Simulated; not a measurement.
## Hf₅N₄: single-point calculation

Hf₅N₄ (slab, 9 atoms in the cell), computed with DFT, r2SCAN, plane waves, PAW, Ueff = 6 eV on Hf d, no spin polarisation.

The structure derives from an entry of the Crystallography Open Database. Figures and captions count atoms from 1; the log counts them from 0 in places.

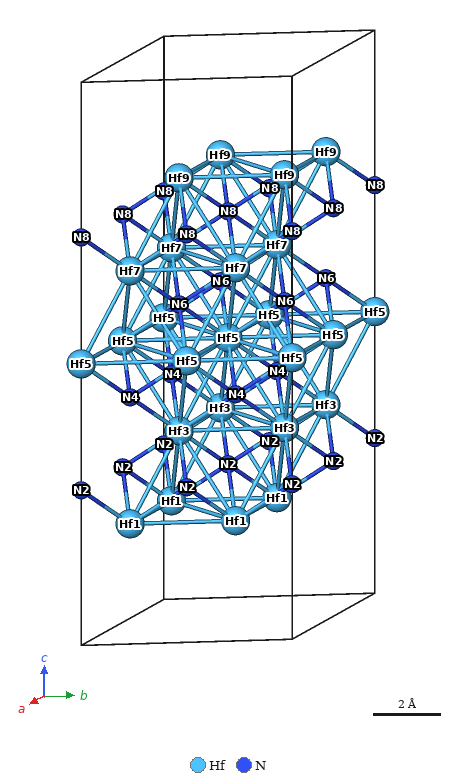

**Figure 1.** The structure as given in the input (ball-and-stick view of the 2 × 2 repeat of the cell, with the vacuum cut short, seen slightly off an axis; atoms are numbered from 1 in the order of the input). Near neighbours in the crystal (not all of them lie inside the picture): Hf has 9 Hf at 3.20 Å and 3 N at 2.26 Å; N has 6 Hf at 2.26 Å; Hf has 12 Hf at 3.20 Å and 6 N at 2.26 Å.

Results in brief

```json
{"quantity": "outcome", "value": "converged"}
{"quantity": "electrons treated", "value": "150"}
{"quantity": "free energy", "value": "−80187.8400 eV"}
{"quantity": "Fermi energy", "value": "10.563 eV"}
{"quantity": "gap on the k-point mesh", "value": "none (metallic)"}
{"quantity": "largest force (length of the vector)", "value": "0.571 eV/Å"}
{"quantity": "hardware", "value": "1 thread of Intel Xeon @ 2.70GHz, 189 GiB of memory available, shared host"}
{"quantity": "wall time", "value": "1.9 min"}
{"quantity": "peak memory", "value": "1.1 GiB"}
```

Remarks

Settings chosen away from the usual ones: kpoints.mp_grid.grid set to [8, 8, 1] (from [12, 12, 1]); hamiltonian.hubbard set to {"sites": [{"species": "Hf", "l": "d", "u_eff": 6.0}], "double_counting": "fll"}. These settings are looser than, or depart from, a standard set-up, so the numbers are not reference values for this system. Spin–orbit coupling is left out, which matters for Hf.

Input
```yaml
crystal:
  lattice:
    - [3.1999394435, 0.0, 0.0]
    - [-1.5999697218, 2.7712288487, 0.0]
    - [0.0, 0.0, 25.4509584593]
  atoms:
    - { symbol: Hf, position: [0.6666666667, 0.3333333333, 0.2946843834] }
    - { symbol: "N", position: [0.0, 0.0, 0.3460132875] }
    - { symbol: Hf, position: [0.3333333333, 0.6666666667, 0.3973421917] }
    - { symbol: "N", position: [0.6666666667, 0.3333333333, 0.4486710958] }
    - { symbol: Hf, position: [0.0, 0.0, 0.5] }
    - { symbol: "N", position: [0.3333333333, 0.6666666667, 0.5513289042] }
    - { symbol: Hf, position: [0.6666666667, 0.3333333333, 0.6026578083] }
    - { symbol: "N", position: [0.0, 0.0, 0.6539867125] }
    - { symbol: Hf, position: [0.3333333333, 0.6666666667, 0.7053156166] }
basis:
  ecutwfc: 500
kpoints:
  mp_grid: { grid: [8, 8, 1] }
hamiltonian:
  xc: r2scan
  hubbard: { sites: [{ species: Hf, l: d, u_eff: 6.0 }], double_counting: fll }
scf:
  occupations: { method: gaussian, width: 0.1 }
output:
  forces: true
  eigenvalues: true
  stress: true
efield:
  axis: 3
  dipole_correction: true
  ramp_width: 0.04
```

Command:
```bash
dft run input.yaml --threads 1 --pin off --max-ram 2560MiB --backend cpu --events-out ev --progress --plain --runs-dir out
```

The program's output
```
Hf: projections on atomic orbitals take those of the free atom [Kr 4d10] 4f14 5s2 5p6 5d2 6s2, of charge +0.00 (hamiltonian.pseudopotentials.projection_atoms); the dataset's partial waves leave at most 4.9e-5 of an orbital's norm unspanned inside its sphere
N: projections on atomic orbitals take those of the free atom [He] 2s2 2p3, of charge +0.00 (hamiltonian.pseudopotentials.projection_atoms); the dataset's partial waves leave at most 9.3e-9 of an orbital's norm unspanned inside its sphere
Engine: dft, x86_64-unknown-linux-gnu
Pseudopotentials: kind: paw
Pseudopotential: Hf, paw, valence charge 26, recommended cutoff 500 eV (meta_gga), Hf.paw
Pseudopotential: N, paw, valence charge 5, recommended cutoff 500 eV (meta_gga), N.paw
Functional definition: r2SCAN
  parameter k0 = 0.174
  parameter k1 = 0.065
  parameter a1 = 4.9479
  exchange = r2scan_x(k0 = k0, k1 = k1, a1 = a1)
  correlation = r2scan_c
Crystal: 9 atoms, lattice volume = 225.693 Å³
Basis set: ecut = 500 eV, 5703 PW (Γ), exchange–correlation on 96×96×768 points (64 copies of the dense FFT grid, shifted against one another)
Bands: 90, of which v1, the nominal top of the filled ones, is band 75 counted from 1 (74 counted from 0)
Symmetry: 6 space group operations
k-points: 10 of 64 (time reversal used)
Non-local potential: Hf, projectors of the file, l = 0: 3, l = 1: 2, l = 2: 2, l = 3: 3
Non-local potential: N, projectors of the file, l = 0: 2, l = 1: 2, l = 2: 1
PAW form: soft (Blöchl's): semilocal exchange-correlation on the pseudo side does not see the compensation charge
PAW frozen core: Hf, regenerated for the run's functional (the file was generated under x = pbe(κ = 0.804, μ = 0.2195149727645171), c = pbe(β = 0.06672455060314922))
PAW frozen core: N, regenerated for the run's functional (the file was generated under x = pbe(κ = 0.804, μ = 0.2195149727645171), c = pbe(β = 0.06672455060314922))
PAW one-centre angular grid: Hf, 974 points (default); XC on 160 Gauss nodes
PAW one-centre angular grid: N, 302 points (default); XC on 160 Gauss nodes
Initial density: superposition of atomic densities (neutral atoms: chi_scale 0, normalization atom)
Initial wavefunctions: pseudopotential atomic-orbital guess
Functional: x = r2scan, c = r2scan; τ floored in thin density (d = 2e-4 eV/Å³)
SCF iter   1: F=—  HF=-80198.092140 eV  |F-HF|=—  |Δ(HF+E_count)|=         —  Δρ=1.17e-1  dr2=6.40e1  dr2_τ=4.37e0  ethr=3.10e-3  p=0.000 e·Å  D=5.12e-13 V/Å  ΔV_dip=-0.00 eV  dr2_dipole=1.55e-5  V_vac-E_F(+/−)=5.24/5.24 eV  ⟨swp⟩=6.7  Hψ=3471  notcnv=0  defer=12
efield: sawtooth ramp at fractional position 0.9800 (placed from the atoms, in the widest stretch of the axis that holds none; the zero of the levels goes with the place), width 0.0400; the density the first Hamiltonian is built on has a dipole p = 0.000 e·Å; the dipole correction subtracts the counter field D = 5.12e-13 V/Å, which shifts the + side's vacuum level by -0.00 eV against the − side's; the planar-averaged density in the ramp window peaks in size at 7.3e-8 e/Å³
preconditioner: auto → LDOS  [metal: Δε(μ)=0.025 eV  Ē_g=19.530 eV  σ=0.100 eV  W_gap=0.14  n_scr=74 (ndim 8)  ℏωp=29.2 eV  f_vac=0.450  D(μ)=4.99/eV (n_scr^D=16)  β→1.0]
SCF iter   2: F=—  HF=-80189.125567 eV  |F-HF|=—  |Δ(HF+E_count)|=    8.97e0  Δρ=8.12e-2  dr2=1.17e1  dr2_τ=3.75e0  ethr=3.10e-3  p=0.000 e·Å  D=2.38e-4 V/Å  ΔV_dip=-0.01 eV  dr2_dipole=6.32e-4  V_vac-E_F(+/−)=3.55/3.56 eV  ⟨swp⟩=4.5  Hψ=2441  notcnv=0  defer=93
SCF iter   3: F=—  HF=-80187.757707 eV  |F-HF|=—  |Δ(HF+E_count)|=    1.37e0  Δρ=1.33e-2  dr2=1.22e0  dr2_τ=2.88e-2  ethr=3.10e-3  p=-0.001 e·Å  D=-4.15e-4 V/Å  ΔV_dip=0.01 eV  dr2_dipole=3.55e-4  V_vac-E_F(+/−)=3.76/3.75 eV  ⟨swp⟩=3.4  Hψ=1669  notcnv=0  defer=88
SCF iter   4: F=—  HF=-80187.864272 eV  |F-HF|=—  |Δ(HF+E_count)|=   1.07e-1  Δρ=1.08e-2  dr2=8.27e-1  dr2_τ=2.63e-2  ethr=8.10e-4  p=-0.000 e·Å  D=-8.06e-5 V/Å  ΔV_dip=0.00 eV  dr2_dipole=1.71e-4  V_vac-E_F(+/−)=3.81/3.81 eV  ⟨swp⟩=2.6  Hψ=1815  notcnv=0  defer=88
SCF iter   5: F=—  HF=-80187.877785 eV  |F-HF|=—  |Δ(HF+E_count)|=   1.35e-2  Δρ=5.62e-3  dr2=1.04e-1  dr2_τ=6.86e-3  ethr=5.51e-4  p=0.000 e·Å  D=1.18e-4 V/Å  ΔV_dip=-0.00 eV  dr2_dipole=3.60e-5  V_vac-E_F(+/−)=3.84/3.84 eV  ⟨swp⟩=2.9  Hψ=1412  notcnv=0  defer=88
SCF iter   6: F=—  HF=-80187.835887 eV  |F-HF|=—  |Δ(HF+E_count)|=   4.19e-2  Δρ=2.72e-3  dr2=1.28e-1  dr2_τ=9.39e-4  ethr=6.96e-5  p=0.000 e·Å  D=1.03e-4 V/Å  ΔV_dip=-0.00 eV  dr2_dipole=6.96e-5  V_vac-E_F(+/−)=3.92/3.92 eV  ⟨swp⟩=3.3  Hψ=2321  notcnv=0  defer=84
SCF iter   7: F=—  HF=-80187.839842 eV  |F-HF|=—  |Δ(HF+E_count)|=   3.96e-3  Δρ=1.89e-3  dr2=2.47e-2  dr2_τ=8.43e-4  ethr=6.96e-5  p=-0.000 e·Å  D=-1.32e-5 V/Å  ΔV_dip=0.00 eV  dr2_dipole=7.45e-7  V_vac-E_F(+/−)=3.84/3.84 eV  ⟨swp⟩=2.0  Hψ=1249  notcnv=0  defer=84
SCF iter   8: F=—  HF=-80187.841194 eV  |F-HF|=—  |Δ(HF+E_count)|=   1.35e-3  Δρ=1.46e-3  dr2=8.75e-3  dr2_τ=7.49e-4  ethr=1.64e-5  p=-0.000 e·Å  D=-1.15e-5 V/Å  ΔV_dip=0.00 eV  dr2_dipole=1.04e-5  V_vac-E_F(+/−)=3.82/3.82 eV  ⟨swp⟩=2.6  Hψ=1488  notcnv=0  defer=84
SCF iter   9: F=—  HF=-80187.839767 eV  |F-HF|=—  |Δ(HF+E_count)|=   1.43e-3  Δρ=5.65e-4  dr2=1.86e-3  dr2_τ=1.86e-5  ethr=5.83e-6  p=0.000 e·Å  D=9.56e-6 V/Å  ΔV_dip=-0.00 eV  dr2_dipole=1.48e-6  V_vac-E_F(+/−)=3.83/3.83 eV  ⟨swp⟩=2.6  Hψ=1397  notcnv=0  defer=84
SCF iter  10: F=—  HF=-80187.839846 eV  |F-HF|=—  |Δ(HF+E_count)|=   7.88e-5  Δρ=2.72e-4  dr2=2.09e-4  dr2_τ=2.30e-5  ethr=1.24e-6  p=0.000 e·Å  D=6.97e-6 V/Å  ΔV_dip=-0.00 eV  dr2_dipole=2.58e-7  V_vac-E_F(+/−)=3.83/3.83 eV  ⟨swp⟩=2.6  Hψ=1514  notcnv=0  defer=84
SCF iter  11: F=—  HF=-80187.839695 eV  |F-HF|=—  |Δ(HF+E_count)|=   1.51e-4  Δρ=8.69e-5  dr2=2.95e-5  dr2_τ=3.98e-6  ethr=1.40e-7  p=0.000 e·Å  D=6.34e-6 V/Å  ΔV_dip=-0.00 eV  dr2_dipole=8.60e-7  V_vac-E_F(+/−)=3.83/3.83 eV  ⟨swp⟩=2.9  Hψ=1940  notcnv=0  defer=84
SCF iter  12: F=—  HF=-80187.839965 eV  |F-HF|=—  |Δ(HF+E_count)|=   2.70e-4  Δρ=3.77e-5  dr2=6.64e-6  dr2_τ=3.54e-7  ethr=1.96e-8  p=-0.000 e·Å  D=-6.16e-6 V/Å  ΔV_dip=0.00 eV  dr2_dipole=2.53e-9  V_vac-E_F(+/−)=3.83/3.83 eV  ⟨swp⟩=2.3  Hψ=1650  notcnv=0  defer=84
SCF iter  13: F=—  HF=-80187.839967 eV  |F-HF|=—  |Δ(HF+E_count)|=   1.36e-6  Δρ=1.99e-5  dr2=1.51e-6  dr2_τ=1.99e-7  ethr=4.43e-9  p=-0.000 e·Å  D=-3.07e-6 V/Å  ΔV_dip=0.00 eV  dr2_dipole=1.72e-7  V_vac-E_F(+/−)=3.83/3.82 eV  ⟨swp⟩=2.9  Hψ=1409  notcnv=0  defer=84
SCF iter  14: F=—  HF=-80187.839967 eV  |F-HF|=—  |Δ(HF+E_count)|=   8.01e-8  Δρ=1.03e-5  dr2=5.21e-7  dr2_τ=4.69e-8  ethr=1.01e-9  p=0.000 e·Å  D=1.15e-6 V/Å  ΔV_dip=-0.00 eV  dr2_dipole=4.23e-8  V_vac-E_F(+/−)=3.82/3.83 eV  ⟨swp⟩=3.0  Hψ=1914  notcnv=0  defer=84
SCF iter  15: F=—  HF=-80187.839967 eV  |F-HF|=—  |Δ(HF+E_count)|=   1.96e-8  Δρ=4.33e-6  dr2=1.06e-7  dr2_τ=3.13e-9  ethr=3.47e-10  p=0.000 e·Å  D=2.55e-6 V/Å  ΔV_dip=-0.00 eV  dr2_dipole=6.75e-9  V_vac-E_F(+/−)=3.82/3.82 eV  ⟨swp⟩=2.5  Hψ=1671  notcnv=0  defer=84
SCF iter  16: F=-80187.839967 eV  HF=-80187.839967 eV  |F-HF|=7.35e-8  |Δ(HF+E_count)|=   3.07e-8  Δρ=3.26e-6  dr2=4.75e-8  dr2_τ=3.42e-9  ethr=6.67e-11  p=0.000 e·Å  D=7.34e-7 V/Å  ΔV_dip=-0.00 eV  dr2_dipole=1.14e-8  V_vac-E_F(+/−)=3.82/3.82 eV  ⟨swp⟩=17.1  Hψ=5605  notcnv=0
SCF 1 converged in 16 iterations: F = -80187.839967 eV  dr2 = 4.75e-8
  greatest PAW one-centre occupation: 0.998 electrons in one spin orbital (limit 2), on the Hf atom at site 0 (counted from 0), in its partial waves of l = 3
```

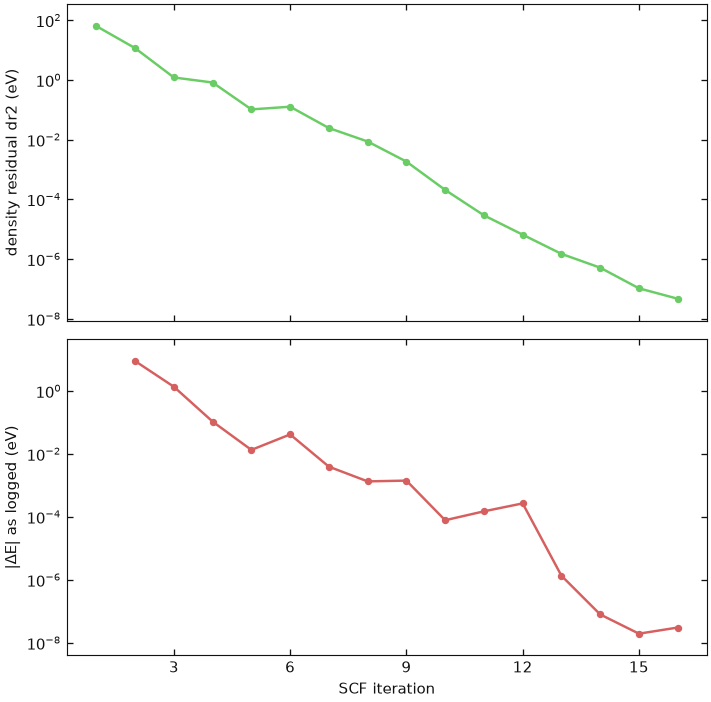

**Figure 2.** Convergence of the self-consistent field: density residual dr2 and size of the energy change against the SCF iteration. The residual falls almost steadily, with no more than small rises.

```
SCF converged after 16 iterations
Free energy (F): -80187.839967 eV
Harris-Foulkes:  -80187.839967 eV  (|F-HF|=7.35e-8)
Internal energy: -80187.825972 eV  (E = F + TS)
E sigma→0 (E₀):  -80187.832969 eV
Entropy (-TS):   -0.013994 eV (-1.555 meV/atom)
Fermi energy:    10.562993 eV
Dipole field:    D = -0.000134 V/Å  (p = -0.000168 e·Å, saw-weighted, corrected)
Work function:   Φ+ = 3.8262 eV   Φ− = 3.8228 eV
Levels:          The Fermi level and band energies are counted from a zero that moves with the ramp; work functions are not
--- Per-component energies (eV) ---
  E_band       = -1412.447512
  E_kinetic    = 2648.622192
  E_local      = -274608.363321  (includes V_loc(G=0)·N_el)
  E_nonlocal   = -6060.219275
  E_hartree    = 135638.923780
  E_xc         = -1660.013610
  E_vxc        = -1809.469340  (∫ρ·V_xc dr)
  E_hubbard    = 28.369471  (on-site DFT+U / exact-exchange correction)
  E_vhub       = 17.556671  (the Hubbard potential's part of the band-sum identity)
  E_paw        = -35275.096640  (= ΣΔE_a)
  E_vpaw       = 7030.903025  (= ΣTr[D̂ρ^β])
  E_aug_tail   = 0.000064  (compensation charges beyond the density's cutoff)
  E_vtau       = 90.721220  (kinetic-family band-sum trace: ∫τ·v_τ [+ j·A + Jᵃ·Aᵃ] dr)
  E_efield     = 0.000000  (sawtooth field / dipole correction)
  E_vefield    = 0.000000  (∫n·V_field dr)
  E_ewald      = 99098.462014
  E_core_change = 1.489351  (= ΣΔE_core)
  E_smearing   = -0.013994  (= −TS)
  E_closure    = -0.000000  (closes the sum)
  Σ components = -80187.839967   (vs F -80187.839967, Δ=0.00e0)
--- Forces (eV/Å), atoms counted from 1 ---
  atom   1  Hf     0.00000000    -0.00000000    -0.57131667
  atom   2  N     -0.00000000     0.00000000     0.14056584
  atom   3  Hf     0.00000000     0.00000000    -0.18845487
  atom   4  N     -0.00000000    -0.00000000     0.13407756
  atom   5  Hf     0.00000000     0.00000000    -0.00001068
  atom   6  N      0.00000000     0.00000000    -0.13407259
  atom   7  Hf    -0.00000000    -0.00000000     0.18849047
  atom   8  N      0.00000000    -0.00000000    -0.14054980
  atom   9  Hf    -0.00000000     0.00000000     0.57127753
  max |Σ_I F_I| component: 6.80e-6 eV/Å
--- Stress (GPa, compression-positive) ---
        3.611654       0.000000       0.000000
       -0.000000       3.611654       0.000000
        0.000000       0.000000       3.907337
  P = ⅓ Tr σ = 3.7102 GPa (37.102 kbar)
--- Band table (eV; the first three rows and the last of 10) ---
  k-point 0: bands = ["-55.6277", "-55.4567", "-55.4463", "-55.3379", "-55.3378", "-24.1312", "-23.8830", "-23.7005", "-23.4199", "-23.4199", "-23.4164", "-23.2962", "-23.2538", "-23.2538", "-23.2493", "-23.2493", "-22.9535", "-22.9535", "-22.9535", "-22.9535", "-8.5865", "-7.9343", "-7.1434", "-6.5347", "-4.0255", "-4.0255", "-4.0215", "-4.0008", "-3.9730", "-3.9730", "-3.9393", "-3.8640", "-3.8573", "-3.8573", "-3.8489", "-3.8489", "-3.8462", "-3.8452", "-3.8373", "-3.8025", "-3.8025", "-3.7993", "-3.7993", "-3.7829", "-3.7723", "-3.7723", "-3.7635", "-3.7635", "-3.7630", "-3.7630", "-3.7438", "-3.7406", "-3.7406", "-3.7401", "-3.7401", "-3.6757", "-3.6539", "-3.6089", "-3.6089", "1.2175", "2.2563", "3.6617", "3.8998", "3.8998", "4.4853", "4.4853", "5.2888", "5.3029", "5.3029", "6.1781", "6.1781", "7.8246", "8.1486", "10.5349", "10.6431", "10.6431", "10.9263", "11.4311", "11.4906", "11.4906", "12.0467", "12.1898", "12.3611", "12.3611", "13.0927", "13.0927", "13.1222", "13.1222", "13.2038", "13.2732"]
  k-point 1: bands = ["-55.6199", "-55.4464", "-55.4412", "-55.3403", "-55.3398", "-24.0717", "-23.8525", "-23.6993", "-23.5333", "-23.4451", "-23.4191", "-23.3312", "-23.3277", "-23.3021", "-23.2763", "-23.2677", "-23.0369", "-23.0353", "-22.9721", "-22.9721", "-8.3042", "-7.7225", "-7.0400", "-6.5370", "-4.0201", "-4.0188", "-4.0129", "-3.9942", "-3.9787", "-3.9740", "-3.9495", "-3.8544", "-3.8520", "-3.8503", "-3.8456", "-3.8436", "-3.8401", "-3.8384", "-3.8295", "-3.8074", "-3.8053", "-3.8034", "-3.8007", "-3.7832", "-3.7828", "-3.7808", "-3.7685", "-3.7678", "-3.7634", "-3.7631", "-3.7552", "-3.7376", "-3.7370", "-3.7367", "-3.7291", "-3.6668", "-3.6534", "-3.6177", "-3.6176", "1.5670", "2.3882", "3.2930", "3.9443", "4.0040", "4.2845", "4.5336", "4.7007", "5.2305", "5.2416", "5.7097", "5.9373", "8.1134", "8.1600", "9.8185", "10.5955", "10.9413", "11.0687", "11.3580", "11.8143", "11.8735", "12.0359", "12.4598", "12.6990", "12.7520", "13.0936", "13.1761", "13.2008", "13.6499", "13.6589", "13.8212"]
  k-point 2: bands = ["-55.5996", "-55.4262", "-55.4225", "-55.3375", "-55.3371", "-23.9545", "-23.8678", "-23.7575", "-23.7004", "-23.5748", "-23.5060", "-23.4670", "-23.3838", "-23.3427", "-23.3310", "-23.3131", "-23.2241", "-23.2141", "-23.0176", "-23.0175", "-7.6159", "-7.2524", "-6.8607", "-6.6003", "-4.0032", "-4.0015", "-3.9980", "-3.9866", "-3.9794", "-3.9768", "-3.9691", "-3.8390", "-3.8341", "-3.8340", "-3.8307", "-3.8292", "-3.8281", "-3.8226", "-3.8174", "-3.8144", "-3.8102", "-3.8091", "-3.8040", "-3.8027", "-3.8000", "-3.7818", "-3.7797", "-3.7781", "-3.7680", "-3.7651", "-3.7647", "-3.7283", "-3.7282", "-3.7257", "-3.7197", "-3.6490", "-3.6462", "-3.6378", "-3.6378", "2.1727", "2.6605", "2.9555", "3.3677", "3.5392", "4.1331", "4.3487", "4.5599", "4.8191", "5.1050", "5.3362", "5.6097", "8.2432", "8.5848", "8.9543", "9.7346", "10.8548", "11.4354", "12.2108", "12.2536", "12.3570", "12.8378", "12.9515", "13.3651", "13.4036", "13.6798", "13.7899", "13.8674", "14.1884", "14.4432", "14.5632"]
  k-point 9: bands = ["-55.5816", "-55.4085", "-55.4062", "-55.3182", "-55.3182", "-24.0136", "-23.8888", "-23.8638", "-23.7760", "-23.6918", "-23.6214", "-23.5733", "-23.5431", "-23.4811", "-23.4383", "-23.4381", "-23.3602", "-23.3571", "-23.2340", "-23.2300", "-6.7308", "-6.6247", "-6.5276", "-6.4894", "-4.0150", "-3.9997", "-3.9895", "-3.9749", "-3.9678", "-3.9563", "-3.9352", "-3.8487", "-3.8484", "-3.8283", "-3.8265", "-3.8177", "-3.8167", "-3.8034", "-3.8032", "-3.8006", "-3.7997", "-3.7969", "-3.7957", "-3.7933", "-3.7930", "-3.7851", "-3.7850", "-3.7786", "-3.7783", "-3.7569", "-3.7447", "-3.7230", "-3.7230", "-3.6742", "-3.6741", "-3.6608", "-3.6605", "-3.6306", "-3.6306", "2.1182", "2.5485", "3.0496", "3.5528", "3.6166", "4.0564", "4.1287", "4.1366", "4.2332", "4.2577", "4.4380", "4.6699", "9.4541", "9.6100", "10.3106", "10.8986", "11.3458", "12.0664", "12.2853", "12.2854", "12.9606", "13.1409", "13.5241", "14.2328", "14.3858", "14.5819", "14.7024", "15.2263", "15.4403", "15.7642", "15.8148"]
Occupation matrices written to [file]
```
